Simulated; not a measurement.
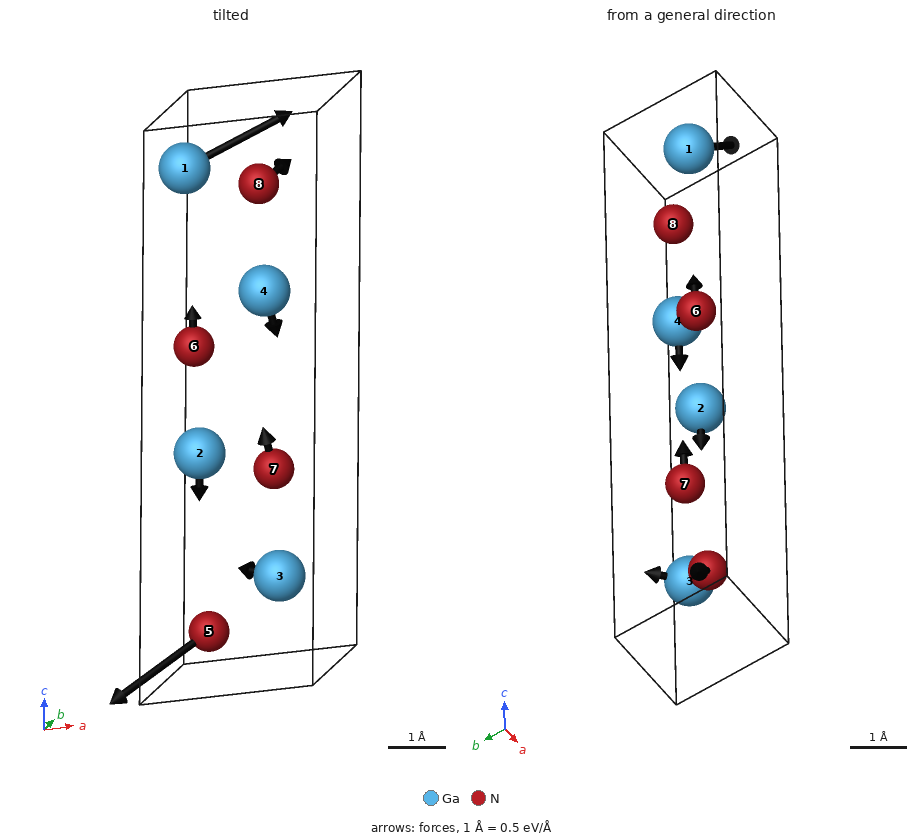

Spheres-only model, viewed slightly off an axis and from a general direction. The parallelepiped is the simulation cell. The arrows are the computed forces on the atoms.

System: GaN. Method used: unnamed code, DFT PBE, scalar-relativistic, plane waves, PAW. It ran with a 420 eV plane-wave basis, k-mesh 10×10×3, Gaussian smearing of 0.05 eV, no spin polarisation.

**Are the atoms in equilibrium?**

No. The atoms still feel forces of up to about 0.99 eV/Å, far above a usual threshold of 0.01 to 0.03 eV/Å.

Provenance: a structure as deposited in the Crystallography Open Database. The cell was then strained or its atoms displaced on purpose. It was run through an electronic-structure code as a DFT input.

Time and hardware: the PBE single point behind this (8 atoms in its input) needed 23 s (wall time) on 2 threads of Arm Neoverse V2, with a peak memory of 0.64 GiB. The host was shared, so the time is rough. The program was a development build.
